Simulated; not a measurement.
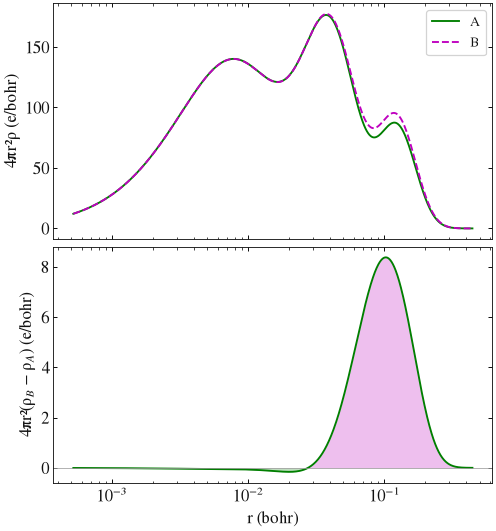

Two charge states of curium were computed: Cm⁷⁶⁺ in [Ar] 3d2; Cm⁷⁷⁺ in [Ar] 3d1. Method: scalar-relativistic Kohn-Sham, LDA (Slater exchange, VWN5 correlation), spin-unpolarised, spherical densities, point nucleus; computed with the in-house radial solver.

The plot shows both radial densities and the radial density of run B less that of run A; on the logarithmic r axis, areas aren't charges.

> Assign A and B and describe the change of the density.

A is Cm⁷⁷⁺ in [Ar] 3d1; B is Cm⁷⁶⁺ in [Ar] 3d2. B holds 1.0 electrons more than A where the difference is positive (most at r = 0.10 bohr) and hardly less anywhere, a net change of +1. The energy of B less that of A is −9876 eV.

Timing: two timed runs behind this needed 0.08 s of wall time each, on one thread (processor not recorded).
